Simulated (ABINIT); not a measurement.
# Excitons of AlAs (F-43m): kernels and approximations

Wanted: excitons and ε₂ of AlAs (F-43m), with cost.

Program: ABINIT 10.8.3. Level of theory: PBE and many-body steps on it, plane waves. Results are calculated unless marked as measured.

## 1. Set-up

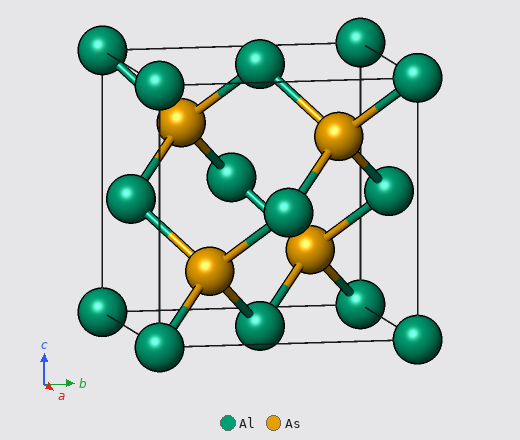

The cell as given, slightly off an axis (aluminium teal, arsenic orange). This picture shows the conventional cell, with its axes. Bonds to atoms that aren't drawn are left out. Some periodic images of atoms are drawn too.

The cell and positions come from the Crystallography Open Database and are kept as given unless a step says otherwise.

## 2. Empty states on the mesh, 6×6×6 mesh, 110 bands

This step: ABINIT 10.8.3; DFT, PBE, plane waves, norm-conserving pseudopotentials.

The sums over transitions need many empty states on a uniform mesh; this step solves for them.

File run.abi:

```
acell 3*1.0 Angstrom
rprim 
  0.000000000000 2.830400000000 2.830400000000
  2.830400000000 0.000000000000 2.830400000000
  2.830400000000 2.830400000000 -0.000000000000
ntypat 2
znucl 13 33
natom 2
typat 1 2
xred 
  0.000000000000 0.000000000000 0.000000000000
  0.250000000000 0.250000000000 0.250000000000
pp_dirpath "pseudos"
pseudos "Al.upf, As.upf"
ecut 44
ngkpt 6 6 6
nshiftk 1
shiftk 0 0 0
kptopt 1
chksymbreak 0
iscf -2
irdden 1
istwfk *1
nband 110
nbdbuf 10
tolwfr 1e-09
nstep 60
prtvol 0
indata_prefix "in"
outdata_prefix "out"
tmpdata_prefix "tmp"
```

On the command line:

```console
OMP_NUM_THREADS=1 mpirun -n 8 abinit run.abi > log
```

Numbers of over 12 decimals in the logs are rounded to 6 here.

The log of the run:

```text
.Version 10.8.3 of ABINIT. v10.8.2 released Aug 2026.

 Symmetries : space group F-4 3 m (#216); Bravais cF (face-center cubic)
[... echo of the input left out ...]
== DATASET  1 ==================================================================
-   mpi_nproc: 8, omp_nthreads: 1 (-1 if OMP is not activated)

--- !DatasetInfo
iteration_state: {dtset: 1, }
dimensions: {natom: 2, nkpt: 16, mband: 110, nsppol: 1, nspinor: 1, nspden: 1, mpw: 4314, }
cutoff_energies: {ecut:  44.0, pawecutdg:  -1.0, }
[...]
3.01224    3.01224    3.06841    3.06841    3.06842    3.07459    3.12846    3.12846
   3.12846    3.15162    3.15162    3.15162    3.15481    3.15481    3.23591    3.23591
   3.23591    3.28029    3.28031    3.28036    3.32846    3.32964
 prteigrs : prtvol=0 or 1, do not print more k-points.

== END DATASET(S) ==============================================================
================================================================================

 -outvars: echo values of variables after computation  --------
            nband         110
             nkpt          16
          spgroup         216
 [... the other variables as echoed above ...]

 Calculation completed.
```

Wall time 33 s (8 MPI ranks of Arm Neoverse V1, shared host); peak memory 0.66 GiB; 4.4 min of CPU time.

This step gave:

| Quantity | Value |
| --- | --- |
| gap | 1.436 eV |
| k of the valence top | 0, 0, 0 |
| k of the conduction bottom | 0.5, 0.5, 0 |
| least direct gap | 2.044 eV |
| k points computed | 16 |
| lowest point of the top converged band, above the valence top | 77.4382 eV |

On this mesh the gap is 1.436 eV.

The density comes from a self-consistent run that is not shown.

## 3. Screening, 6×6×6 mesh, 100 bands, screening to 149.7 eV

The RPA dielectric matrix is built and inverted for each q.

This step: RPA screening on PBE, plane waves, norm-conserving pseudopotentials.

run.abi: that of step 2 with these lines changed.

```diff
@@ -20,10 +20,11 @@
 chksymbreak 0
-iscf -2
-irdden 1
 istwfk *1
-nband 110
-nbdbuf 10
-tolwfr 1e-09
-nstep 60
-prtvol 0
+occopt 1
+irdwfk 1
+optdriver 3
+nband 100
+ecuteps 5.5
+inclvkb 2
+awtr 1
+symchi 1
 indata_prefix "in"
```

The log of the run:

```text
.Version 10.8.3 of ABINIT. v10.8.2 released Aug 2026.

 Symmetries : space group F-4 3 m (#216); Bravais cF (face-center cubic)
[... echo of the input left out ...]
== DATASET  1 ==================================================================
-   mpi_nproc: 8, omp_nthreads: 1 (-1 if OMP is not activated)

--- !DatasetInfo
iteration_state: {dtset: 1, }
dimensions: {natom: 2, nkpt: 16, mband: 100, nsppol: 1, nspinor: 1, nspden: 1, mpw: 4314, }
cutoff_energies: {ecut:  44.0, pawecutdg:  -1.0, }
[...]
--------------------------------------------------------------------------------
[... chi0 elements left out ...]
 For q-point:  0.000010 0.000020 0.000030
  dielectric constant =  10.1334
  dielectric constant without local fields =  11.5042

  Average fulfillment of the sum rule on Im[epsilon] for q-point    1 :     40.52  [%]
[... wings left out ...]
  q-point number  2        q = ( 0.166667, 0.000000, 0.000000) [r.l.u.]
--------------------------------------------------------------------------------
[... chi0 elements left out ...]
  Average fulfillment of the sum rule on Im[epsilon] for q-point    2 :     46.58  [%]

 [... 14 further q-points ...]
```

Wall time 1.7 min (8 MPI ranks); peak memory 2.3 GiB; 13 min of CPU time.

Numbers from this step:

| Item | Value |
| --- | --- |
| ε∞ with local fields, on this mesh, along the program's q direction | 10.13 |
| the same without local fields | 11.50 |
| plasma frequency | 28.12 eV |
| plane waves in the screening matrix | 169 |

Local fields lower ε∞ by 12 %.

## 4. Self-energy, 6×6×6 mesh, 100 bands, screening to 149.7 eV

The self-energy is evaluated for the states that the input lists, and the levels follow from it, in one-shot runs by the linearised quasiparticle equation.

This step: G0W0 on PBE, plane waves, norm-conserving pseudopotentials.

run.abi: that of step 3 with these lines changed.

```diff
@@ -23,8 +23,17 @@
 irdwfk 1
-optdriver 3
+optdriver 4
 nband 100
+gwcalctyp 0
+ecutsigx 44
+symsigma 1
+nkptgw 2
+kptgw 
+  0.0000000000 0.0000000000 0.0000000000
+  0.5000000000 0.5000000000 0.0000000000
+bdgw 
+  11 17
+  12 15
 ecuteps 5.5
-inclvkb 2
-awtr 1
-symchi 1
+irdscr 1
+ppmodel 1
 indata_prefix "in"
```

The log of the run:

```text
.Version 10.8.3 of ABINIT. v10.8.2 released Aug 2026.

 Symmetries : space group F-4 3 m (#216); Bravais cF (face-center cubic)
[... echo of the input left out ...]
== DATASET  1 ==================================================================
-   mpi_nproc: 8, omp_nthreads: 1 (-1 if OMP is not activated)

--- !DatasetInfo
iteration_state: {dtset: 1, }
dimensions: {natom: 2, nkpt: 16, mband: 100, nsppol: 1, nspinor: 1, nspden: 1, mpw: 4314, }
cutoff_energies: {ecut:  44.0, pawecutdg:  -1.0, }
[...]
Band     E0 <VxcDFT>   SigX SigC(E0)      Z dSigC/dE  Sig(E)    E-E0       E
[...]
14   5.870  -8.455  -4.893  -3.626   0.802  -0.247  -8.506  -0.051   5.819
       15   6.735  -9.162  -5.383  -3.682   0.799  -0.252  -9.084   0.077   6.812

== END DATASET(S) ==============================================================
================================================================================

 -outvars: echo values of variables after computation  --------
           etotal      0.0000000000E+00
            nband         100
             nkpt          16
          spgroup         216
 [... the other variables as echoed above ...]

 Calculation completed.
```

It took 8.9 s on 8 MPI ranks; peak memory 1.9 GiB.

Numbers from this step:

```
G0W0 gap on the points computed              : 1.914 eV
starting gap on the mesh                     : 1.436 eV
k of the valence top                         : 0, 0, 0
k of the conduction bottom                   : 0.5, 0.5, 0
least direct G0W0 gap on the computed points : 2.778 eV
```

The gap on the mesh goes from 1.44 eV to 1.91 eV, a correction of +0.48 eV.

The gap opens by 0.478 eV; the next steps shift the empty bands rigidly by 0.478 eV. The least direct G0W0 gap is 2.778 eV, so this shift leaves the direct transitions −0.26 eV off.

## 5. Excitons

Optical absorption needs the electron-hole interaction, solved here in a basis of vertical transitions on the mesh.

This step: Bethe-Salpeter equation on PBE with a scissors shift, plane waves, norm-conserving pseudopotentials.

run.abi: that of step 4 with these lines changed.

```diff
@@ -23,17 +23,17 @@
 irdwfk 1
-optdriver 4
-nband 100
-gwcalctyp 0
-ecutsigx 44
-symsigma 1
-nkptgw 2
-kptgw 
-  0.0000000000 0.0000000000 0.0000000000
-  0.5000000000 0.5000000000 0.0000000000
-bdgw 
-  11 17
-  12 15
-ecuteps 5.5
+optdriver 99
+bs_calctype 1
+mbpt_sciss 0.478 eV
+bs_loband 11
+nband 16
+bs_exchange_term 1
+bs_coulomb_term 11
+bs_coupling 0
+bs_algorithm 1
+bs_freq_mesh 0 9 0.05 eV
+zcut 0.15 eV
+ecuteps 4
+ecutwfn 22
+inclvkb 2
 irdscr 1
-ppmodel 1
 indata_prefix "in"
```

The log of the run:

```text
.Version 10.8.3 of ABINIT. v10.8.2 released Aug 2026.

 Symmetries : space group F-4 3 m (#216); Bravais cF (face-center cubic)
[... echo of the input left out ...]
== DATASET  1 ==================================================================
-   mpi_nproc: 8, omp_nthreads: 1 (-1 if OMP is not activated)

--- !DatasetInfo
iteration_state: {dtset: 1, }
dimensions: {natom: 2, nkpt: 16, mband: 16, nsppol: 1, nspinor: 1, nspden: 1, mpw: 1527, }
cutoff_energies: {ecut:  22.0, pawecutdg:  -1.0, }
electrons: {nelect:   2.60000000E+01, charge:   0.00000000E+00, occopt:   1.00000000E+00, tsmear:   1.00000000E-02, }

 Exciton: Calculation of dielectric properties by solving the Bethe-Salpeter equation
 in frequency domain and reciprocal space on a transitions basis set.
 Based on a program developed by L. Reining, V. Olevano, F. Sottile,
 S. Albrecht, and G. Onida. Incorporated in ABINIT by M. Giantomassi.

.Using double precision arithmetic ; gwpc =  8

[... cell and pseudopotentials left out ...]
--------------------------------------------------------------------------------

 ==== K-mesh for the wavefunctions ====
 Number of points in the irreducible wedge :    16
[... list of points left out ...]
 Together with 24 symmetry operations and time-reversal symmetry
 yields   216 points in the full Brillouin Zone.

 ==== Q-mesh for the screening function ====
 Number of points in the irreducible wedge :    16
[... list of points left out ...]
 Together with 24 symmetry operations and time-reversal symmetry
 yields   216 points in the full Brillouin Zone.

 vcoul_init : cutoff-mode = AUXILIARY_FUNCTION
 q-points for optical limit:   1
     1)      0.000010    0.000020    0.000030
 setmesh: FFT mesh size selected  =    24x   24x   24
          total number of points  =        13824

 ==== Fundamental parameters for the solution of the Bethe-Salpeter equation: ====
 Algorithm: Direct diagonalization.
 Dimension of the v, W matrices,  npweps  = 113
 Cutoff for the wavefunctions,    npwwfn  = 1459
 Number of k-points in the IBZ,   nkibz   = 16
 Highest empty band included,     nband   = 16
 === Spin UP ===
 Number of resonant transitions          1944
 Lowest occupied state                   11
 Highest occupied state                  13
 Lowest unoccupied state                 14
 Highest unoccupied state                16
 Minimum frequency [eV]           Emin    =   0.00
 Maximum frequency [eV]           Emax    =   9.00
 Frequency step [eV]              dE      =   0.05
 Lorentzian broadening [eV]       eta     =   0.15
 RPA L0 with KS energies and KS wavefunctions
 Scissors operator energy [eV] =          0.48
 Local fields effects (v term) included
 Excitonic effects (W term) included
 Full W_GG' included
 W is read from an external SCR file
 Resonant-only calculation (Hermitian case)

 Calculating epsilon_Macro(q-->0,w), along the following directions:
 q = (  0.982961  0.000000  0.000000) [r.l.u.]
 q = (  0.000000  0.982961  0.000000) [r.l.u.]
 q = (  0.000000  0.000000  0.982961) [r.l.u.]
 q = (  0.000000  0.851269  0.851269) [r.l.u.]
 q = (  0.851269  0.000000  0.851269) [r.l.u.]
 q = (  0.851269  0.851269  0.000000) [r.l.u.]
 Number of electrons calculated from density =   25.6673; Expected =   26.0000
 average of density, n =  0.083871
 r_s =    1.4172
 omega_plasma =   27.9358 [eV]

. Writing resonant excitonic Hamiltonian on file out_BSR; file size=   0.03 [Gb].
 Direct diagonalization of the resonant excitonic Hamiltonian, Matrix size= 1944
. Using LAPACK sequential version.
 Excitonic eigenvalues in eV up to n=   32
   2.33279   2.33317   2.33377   3.20976   3.21705   3.21715   3.23174   3.23482
   3.23488   3.25622   3.25684   3.29028   3.29060   3.31058   3.31767   3.31786
   3.32237   3.32337   3.32355   3.32379   3.32398   3.32413   3.32435   3.32453
   3.32480   3.32521   3.32530   3.37179   3.37191   3.37200   3.38579   3.38590

 First excitonic eigenvalue=    2.33 [eV]
 Last  excitonic eigenvalue=   16.05 [eV]

 GW  direct gap       2.52  0.00 [eV]
 EXC direct gap       2.33  0.00 [eV]
 EXC binding energy   0.19  0.00 [eV]

 Excitonic eigenvalues up to the GW energy gap [eV]
  1 (  2.33  0.00)
  2 (  2.33  0.00)
  3 (  2.33  0.00)

 Macroscopic dielectric function:
 omega [eV] <KS_RPA_nlf>  <GW_RPA_nlf>  <BSE>
   0.0000  11.1675   0.0000  10.0565   0.0000  11.0341   0.0000
   0.0500  11.1694   0.0113  10.0577   0.0075  11.0359   0.0107
   0.1000  11.1750   0.0226  10.0614   0.0150  11.0412   0.0215
   0.1500  11.1843   0.0339  10.0677   0.0226  11.0501   0.0323
   0.2000  11.1974   0.0454  10.0764   0.0302  11.0626   0.0432
   0.2500  11.2143   0.0571  10.0877   0.0379  11.0786   0.0542
   0.3000  11.2351   0.0689  10.1015   0.0456  11.0984   0.0654
   0.3500  11.2598   0.0809  10.1179   0.0535  11.1218   0.0767
   0.4000  11.2885   0.0932  10.1369   0.0614  11.1491   0.0883
   0.4500  11.3213   0.1059  10.1586   0.0696  11.1802   0.1002

 Writing KS-RPA macroscopic dielectric function without local fields to file: out_RPA_NLF_MDF
 Writing GW-RPA macroscopic dielectric function without local fields to file: out_GW_NLF_MDF
 Writing EXC Macroscopic dielectric function to file: out_EXC_MDF

== END DATASET(S) ==============================================================
================================================================================

 -outvars: echo values of variables after computation  --------
           etotal      0.0000000000E+00
            nband          16
             nkpt          16
          spgroup         216
 [... the other variables as echoed above ...]

 Calculation completed.
```

The job ended after 86 s (8 MPI ranks; peak memory 0.82 GiB; 12 min of CPU time).

Numbers from this step:

| Item | Value |
| --- | --- |
| direct gap of the transition levels | 2.522 eV |
| transitions in the window | 1944 |
| first strong exciton (over a fiftieth of the strongest listed) | 2.333 eV |
| lowest state | 2.333 eV |
| binding of the lowest state below the direct gap | 0.1897 eV |
| Coulomb term of one mesh cell | 0.1886 eV |

The binding is 1.0 times the screened Coulomb term of one mesh cell (0.19 eV), so it is not shown settled.

The lowest state lies at 2.333 eV, 0.190 eV under the direct gap.

Lines within 3 meV are set at the lowest of them, and the highest group, which the list may cut short, is left out; lines within 3 meV are set at the lowest of them, and the highest group, which the list may cut short, is left out. Lines of the exciton spectrum (strongest = 100):

```
position (eV)  lines merged  oscillator strength, relative
        2.333             3                             38
        3.210             1                             65
        3.217             2                            100
        3.232             1                            0.0
        3.235             2                            1.0
        3.256             2                             11
        3.290             2                             30
```

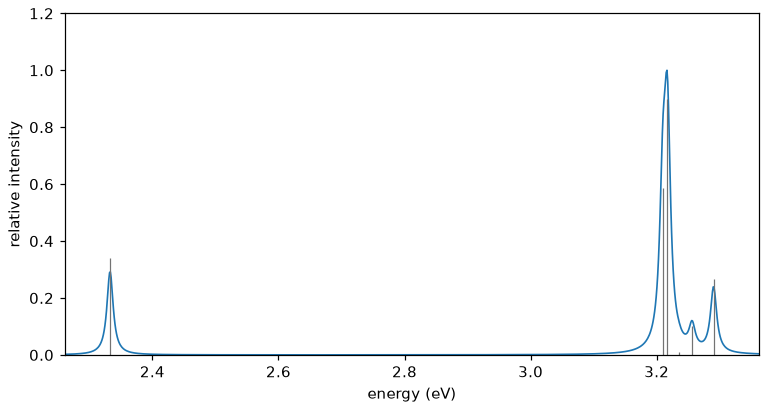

The exciton spectrum, broadened with Lorentzians of width 0.012 eV; bars mark the lines.

The ε₂ has structure finer than the step of the table below, so its rows give means over 0.5 eV, whole bins alone (the curve runs from 0 to 9 eV). Peaks (eV: height): BSE 3.25: 33.8, 4.25: 40.0; no electron-hole interaction 3.50: 24.4, 4.65: 43.6; Kohn-Sham, no shift 3.05: 24.7, 4.15: 43.6.

Mean over the three Cartesian directions of q; broadening 0.15 eV; transition window only. Limits: finite bands, cutoff and mesh; no spin-orbit coupling; exciton not shown settled in the k mesh. Table of ε₂ by photon energy; means over each step:

```
photon energy (eV)    BSE  no electron-hole interaction  Kohn-Sham, no shift
               0.5  0.114                        0.0786                0.121
               1.0  0.269                         0.178                0.294
               1.5  0.575                         0.341                0.744
               2.0   2.15                         0.815                 3.20
               2.5   4.93                          3.27                 3.37
               3.0   15.3                          3.58                 16.7
               3.5   15.5                          16.8                 9.32
               4.0   21.3                          9.51                 32.1
               4.5   26.2                          33.2                 19.0
               5.0   7.23                          17.7                 8.30
               5.5   5.63                          8.18                 8.34
               6.0   5.89                          8.34                 7.28
               6.5   5.59                          7.30                 7.43
               7.0   6.17                          7.44                 6.96
               7.5   5.56                          6.84                 2.53
               8.0   2.35                          2.44                 1.78
               8.5   1.80                          1.74                0.917
```

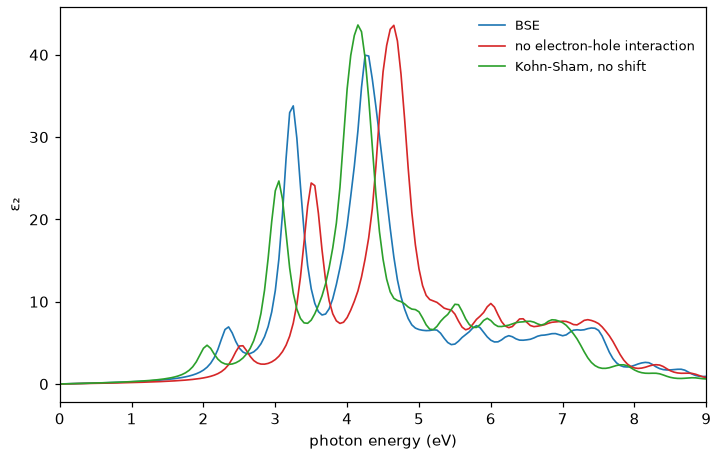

ε₂, plotted against photon energy.

(Part 1 of 3 ends here.)

[Paths, hosts, dates, memory and timing lines, banners, echoed tables and standing remarks are left out of the program output.]

[Logs are printed without paths, hosts, clocks, repeated set-up lines and the standing remarks that a program may print on its own settings, such as how far it seeks lower states.]

[Runs of the session that timed out or met a known fault of the program may be left out.]

[Hosts, paths, dates, database ids (printed as entryN), source tags and the programs' standing remarks are cut or masked in the printed files.]

[G0W0 gaps are taken among the corrected bands and points alone; a level outside them can change the order at an edge.]

[Where the unnamed code stands beside ABINIT at settings called matched, ABINIT's density can come from a denser mesh and the files from another edition; pairs whose starting gaps differed by over 0.03 eV were left out, so agreement reads better than it is.]
